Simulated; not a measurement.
# Single-point calculation of CsHgBr$_{3}$

- system: CsHgBr$_{3}$ (Pm-3m, 5 atoms in the cell)
- method: DFT, PBE, plane waves, PAW, spin-orbit coupling

The structure derives from an entry of the Crystallography Open Database. Figures and captions count atoms from 1; the log counts them from 0 in places.

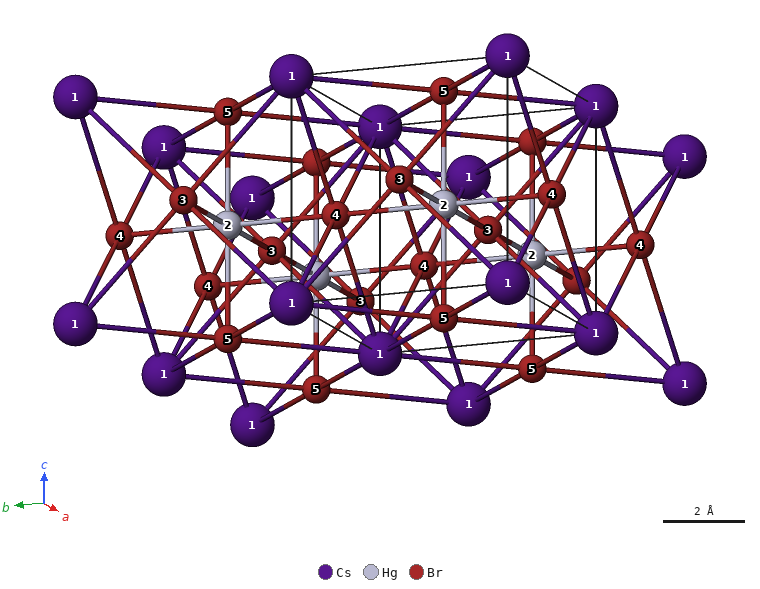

Figure 1. The structure (ball-and-stick view of the cell of the calculation, repeated 2 × 2 × 1, seen at an oblique angle; atoms are numbered from 1 in the order of the input). An atom can appear more than once, as a periodic image.

## Results in brief

| quantity | value |
| --- | --- |
| outcome | converged |
| space group (tolerance 0.01 Å) | Pm-3m (221) |
| electrons treated | 50 |
| free energy | −27884.4835 eV |
| Fermi energy | 3.010 eV |
| net moment of the cell | 0.00 μB |
| integrated absolute moment | 0.00 μB |
| pressure | −1.07 GPa |
| largest force (length of the vector) | under 0.001 eV/Å |
| hardware | 8 threads of Arm Neoverse V2, 24 GiB of memory available, shared host |
| wall time | 3.6 s (CPU time 27 s) |
| peak memory | 1.2 GiB |

## Notes

Settings chosen away from the usual ones: scf.algorithm = "density_mixing", basis.ecutwfc = "300 eV". These settings are looser than, or depart from, a standard set-up, so the numbers are not reference values for this system. Warnings of the run: the cutoff is below the recommended one.

## Input
```yaml
crystal:
  lattice:
    - [5.7699996696, 0.0, 0.0]
    - [0.0, 5.7699996696, 0.0]
    - [0.0, 0.0, 5.7699996696]
  atoms:
    - { symbol: Cs, position: [0.0, 0.0, 0.0] }
    - { symbol: Hg, position: [0.5, 0.5, 0.5] }
    - { symbol: Br, position: [0.0, 0.5, 0.5] }
    - { symbol: Br, position: [0.5, 0.0, 0.5] }
    - { symbol: Br, position: [0.5, 0.5, 0.0] }
basis:
  ecutwfc: "300 eV"
  ecutrho_ratio: 4
kpoints:
  mp_grid: { grid: [6, 6, 6] }
hamiltonian:
  xc: pbe
scf:
  occupations: { method: gaussian, width: 0.05 }
  algorithm: density_mixing
output:
  forces: true
  stress: true
magnetization:
  noncollinear: true
  spin_orbit: true
```

Launch command:
```bash
dft run input.yaml --threads 8 --pin off --max-ram 15360MiB --backend cpu --events-out ev --progress --plain --runs-dir out
```

## The program's output
```
Warning: basis.ecutwfc = 300 eV is below the records' recommended 420 eV, and the density's cutoff is lower with it unless basis.ecutrho_ratio is high enough to keep the records' density cutoff: compare with a run at a higher cutoff
Warning: basis.ecutrho_ratio = 4 (ecutrho = 1200 eV) is below the records' recommended 1680 eV
Engine: dft, aarch64-unknown-linux-gnu
Pseudopotentials: kind: paw_fr
Pseudopotential: Cs, paw_fr, valence charge 9, recommended cutoff 420 eV (normal), Cs.paw#standard-fr
Pseudopotential: Hg, paw_fr, valence charge 20, recommended cutoff 420 eV (normal), Hg.paw#standard-fr
Pseudopotential: Br, paw_fr, valence charge 7, recommended cutoff 420 eV (normal), Br.paw#standard-fr
Functional definition: PBE
  parameter kappa = 0.804
  parameter beta = 0.06672455060314922
  exchange = pbe_x(kappa = kappa, mu = beta*pi^2/3)
  correlation = pbe_c(beta = beta)
non-collinear run that drives no moment, with spin-orbit: no starting moment large enough to seed its density (crystal.atoms[].spin), no starting occupations that ask for one, no magnetisation constraint and no magnetic field, so the semilocal B_xc is pinned to zero
Crystal: 5 atoms, lattice volume = 192.100 Å³
Basis set: ecut = 300 eV, 2301 PW (Γ), exchange–correlation on 72×72×72 points (8 copies of the dense FFT grid, shifted against one another)
Bands: 60, of which v1, the nominal top of the filled ones, is band 50 counted from 1 (49 counted from 0)
Symmetry: 48 space group operations + 48 with time reversal
Magnetic group: BNS 221.93 (UNI 1595), of the structure as read, at distance tolerance 5.8e-5 Å
k-points: 20 of 216
Projection manifold: j_resolved (fully-relativistic pseudo-atomic orbitals)
Non-local potential: Cs, projectors of the file, l = 0: 3, l = 1: 4, l = 2: 4, l = 3: 4
Non-local potential: Hg, projectors of the file, l = 0: 3, l = 1: 4, l = 2: 4, l = 3: 2
Non-local potential: Br, projectors of the file, l = 0: 2, l = 1: 4, l = 2: 4
PAW form: soft (Blöchl's): semilocal exchange-correlation on the pseudo side does not see the compensation charge
PAW one-centre angular grid: Cs, 194 points (default); XC on 64 Gauss nodes
PAW one-centre angular grid: Hg, 590 points (default); XC on 64 Gauss nodes
PAW one-centre angular grid: Br, 110 points (default); XC on 64 Gauss nodes
Initial density: superposition of atomic densities (chi_scale 0.1, normalization cell, long waves kept (reshape's long-wave potential 0.00 eV rms))
Initial wavefunctions: pseudopotential atomic-orbital guess
Functional: x = pbe(κ = 0.804, μ = 0.2195149727645171), c = pbe(β = 0.06672455060314922)
SCF iter   1: F=—  HF=-27885.654706 eV  |F-HF|=—  |Δ(HF+E_count)|=         —  Δρ=2.60e-2  dr2=2.41e0  dr2_m=0.00e0 (ungated)  ethr=3.10e-3  |M|=0.00e0 ∫|m|=0.00e0 μB  |m|>n=0.0e0 m-floor=0.0e0 τ_xc=0.0e0  β_m=0.30  ⟨swp⟩=10.8  Hψ=3216  notcnv=0  defer=4
preconditioner: auto → Kerker (q_TF=auto, 2.180 Å⁻¹)  [metal: Δε(μ)=0.007 eV  Ē_g=9.919 eV  σ=0.050 eV  W_gap=0.08  n_scr=32 (ndim 8)  ℏωp=16.9 eV  f_vac=0.023  D(μ)=1.70/eV (n_scr^D=6)]
spin=Noncollinear: Kerker preconditioning applied to the charge; magnetization (m_x, m_y, m_z) channels mix plain (no charge-response kernel on spin).
SCF iter   2: F=—  HF=-27885.295698 eV  |F-HF|=—  |Δ(HF+E_count)|=   3.59e-1  Δρ=1.90e-2  dr2=1.64e0  dr2_m=0.00e0 (ungated)  ethr=3.10e-3  |M|=0.00e0 ∫|m|=0.00e0 μB  |m|>n=0.0e0 m-floor=0.0e0 τ_xc=0.0e0  β_m=0.65  ⟨swp⟩=1.0  Hψ=700  notcnv=0  defer=26
SCF iter   3: F=—  HF=-27884.654400 eV  |F-HF|=—  |Δ(HF+E_count)|=   6.41e-1  Δρ=5.86e-3  dr2=3.49e-1  dr2_m=0.00e0 (ungated)  ethr=3.10e-3  |M|=0.00e0 ∫|m|=0.00e0 μB  |m|>n=0.0e0 m-floor=0.0e0 τ_xc=0.0e0  β_m=0.82  ⟨swp⟩=3.8  Hψ=1244  notcnv=0  defer=48
SCF iter   4: F=—  HF=-27884.512965 eV  |F-HF|=—  |Δ(HF+E_count)|=   1.41e-1  Δρ=3.11e-3  dr2=7.78e-2  dr2_m=0.00e0 (ungated)  ethr=6.97e-4  |M|=0.00e0 ∫|m|=0.00e0 μB  |m|>n=0.0e0 m-floor=0.0e0 τ_xc=0.0e0  β_m=0.91  ⟨swp⟩=3.5  Hψ=1107  notcnv=0  defer=72
SCF iter   5: F=—  HF=-27884.480069 eV  |F-HF|=—  |Δ(HF+E_count)|=   3.29e-2  Δρ=1.44e-3  dr2=7.95e-3  dr2_m=0.00e0 (ungated)  ethr=1.56e-4  |M|=0.00e0 ∫|m|=0.00e0 μB  |m|>n=0.0e0 m-floor=0.0e0 τ_xc=0.0e0  β_m=0.96  ⟨swp⟩=3.2  Hψ=1153  notcnv=0  defer=72
SCF iter   6: F=—  HF=-27884.482430 eV  |F-HF|=—  |Δ(HF+E_count)|=   2.36e-3  Δρ=4.74e-4  dr2=5.92e-4  dr2_m=0.00e0 (ungated)  ethr=1.59e-5  |M|=0.00e0 ∫|m|=0.00e0 μB  |m|>n=0.0e0 m-floor=0.0e0 τ_xc=0.0e0  β_m=0.98  ⟨swp⟩=2.0  Hψ=957  notcnv=0  defer=72
SCF iter   7: F=—  HF=-27884.483281 eV  |F-HF|=—  |Δ(HF+E_count)|=   8.51e-4  Δρ=1.63e-4  dr2=7.60e-5  dr2_m=0.00e0 (ungated)  ethr=1.18e-6  |M|=0.00e0 ∫|m|=0.00e0 μB  |m|>n=0.0e0 m-floor=0.0e0 τ_xc=0.0e0  β_m=0.99  ⟨swp⟩=2.0  Hψ=1034  notcnv=0  defer=72
SCF iter   8: F=—  HF=-27884.483469 eV  |F-HF|=—  |Δ(HF+E_count)|=   1.88e-4  Δρ=4.69e-5  dr2=1.04e-5  dr2_m=0.00e0 (ungated)  ethr=1.52e-7  |M|=0.00e0 ∫|m|=0.00e0 μB  |m|>n=0.0e0 m-floor=0.0e0 τ_xc=0.0e0  β_m=0.99  ⟨swp⟩=2.0  Hψ=929  notcnv=0  defer=72
SCF iter   9: F=—  HF=-27884.483501 eV  |F-HF|=—  |Δ(HF+E_count)|=   3.14e-5  Δρ=1.37e-5  dr2=6.78e-7  dr2_m=0.00e0 (ungated)  ethr=2.07e-8  |M|=0.00e0 ∫|m|=0.00e0 μB  |m|>n=0.0e0 m-floor=0.0e0 τ_xc=0.0e0  β_m=1.00  ⟨swp⟩=2.0  Hψ=928  notcnv=0  defer=72
SCF iter  10: F=-27884.483502 eV  HF=-27884.483502 eV  |F-HF|=3.91e-8  |Δ(HF+E_count)|=   1.50e-6  Δρ=2.74e-6  dr2=1.29e-8  dr2_m=0.00e0 (ungated)  ethr=2.00e-10  |M|=0.00e0 ∫|m|=0.00e0 μB  |m|>n=0.0e0 m-floor=0.0e0 τ_xc=0.0e0  ⟨swp⟩=3.0  Hψ=2559  notcnv=0
SCF 1 converged in 10 iterations: F = -27884.483502 eV  dr2 = 1.29e-8
  greatest PAW one-centre occupation: 1.000 electrons in one spin orbital (limit 2), on the Hg atom at site 1 (counted from 0), in its partial waves of l = 0
```

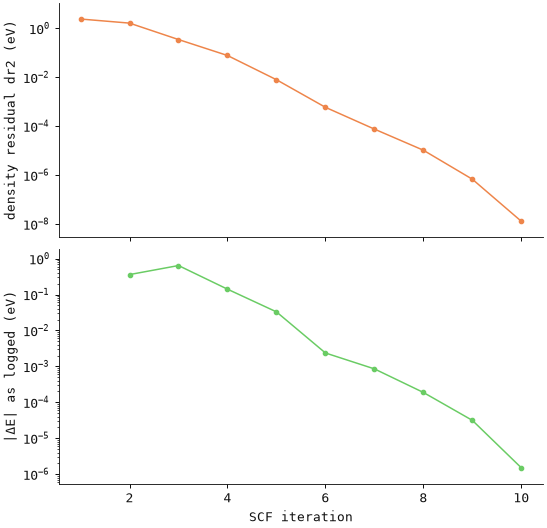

Figure 2. Convergence of the self-consistent field: density residual dr2 and size of the energy change against the SCF iteration. The residual falls at every step.

```
SCF converged after 10 iterations
Magnetization: |M| = 0.0000 μB,  M = (+0.0000, +0.0000, +0.0000) μB
Absolute magnetization: 0.0000 μB (∫|m|)
  site 0: m = (+0.0000, +0.0000, +0.0000) μB, |m| = 0.0000 μB  (R = 1.68 Å)
  site 1: m = (+0.0000, +0.0000, +0.0000) μB, |m| = 0.0000 μB  (R = 1.19 Å)
  site 2: m = (+0.0000, +0.0000, +0.0000) μB, |m| = 0.0000 μB  (R = 1.19 Å)
  site 3: m = (+0.0000, +0.0000, +0.0000) μB, |m| = 0.0000 μB  (R = 1.19 Å)
  site 4: m = (+0.0000, +0.0000, +0.0000) μB, |m| = 0.0000 μB  (R = 1.19 Å)
Free energy (F): -27884.483502 eV
Harris-Foulkes:  -27884.483502 eV  (|F-HF|=3.91e-8)
Internal energy: -27884.481341 eV  (E = F + TS)
E sigma→0 (E₀):  -27884.482421 eV
Entropy (-TS):   -0.002162 eV (-0.432 meV/atom)
Fermi energy:    3.010422 eV
--- Per-component energies (eV) ---
  E_band       = -702.326444
  E_kinetic    = 1143.066153
  E_local      = -5404.685268  (includes V_loc(G=0)·N_el)
  E_nonlocal   = 298.097990
  E_hartree    = 2223.467506
  E_xc         = -1185.651371
  E_vxc        = -696.177039  (∫ρ·V_xc dr)
  E_paw        = -21786.167986  (= ΣΔE_a)
  E_vpaw       = -489.566835  (= ΣTr[D̂ρ^β])
  E_aug_tail   = 0.002282  (compensation charges beyond the density's cutoff)
  E_ewald      = -3172.610646
  E_smearing   = -0.002162  (= −TS)
  E_closure    = -0.000000  (closes the sum)
  Σ components = -27884.483502   (vs F -27884.483502, Δ=0.00e0)
--- Forces (eV/Å), atoms counted from 1 ---
  atom   1  Cs    -0.00000000     0.00000000     0.00000000
  atom   2  Hg     0.00000000     0.00000000     0.00000000
  atom   3  Br    -0.00000000     0.00000000    -0.00000000
  atom   4  Br    -0.00000000    -0.00000000    -0.00000000
  atom   5  Br    -0.00000000    -0.00000000     0.00000000
  max |Σ_I F_I| component: 1.11e-29 eV/Å
--- Stress (GPa, compression-positive) ---
       -1.073627       0.000000       0.000000
        0.000000      -1.073627       0.000000
        0.000000       0.000000      -1.073627
  P = ⅓ Tr σ = -1.0736 GPa (-10.736 kbar)
```
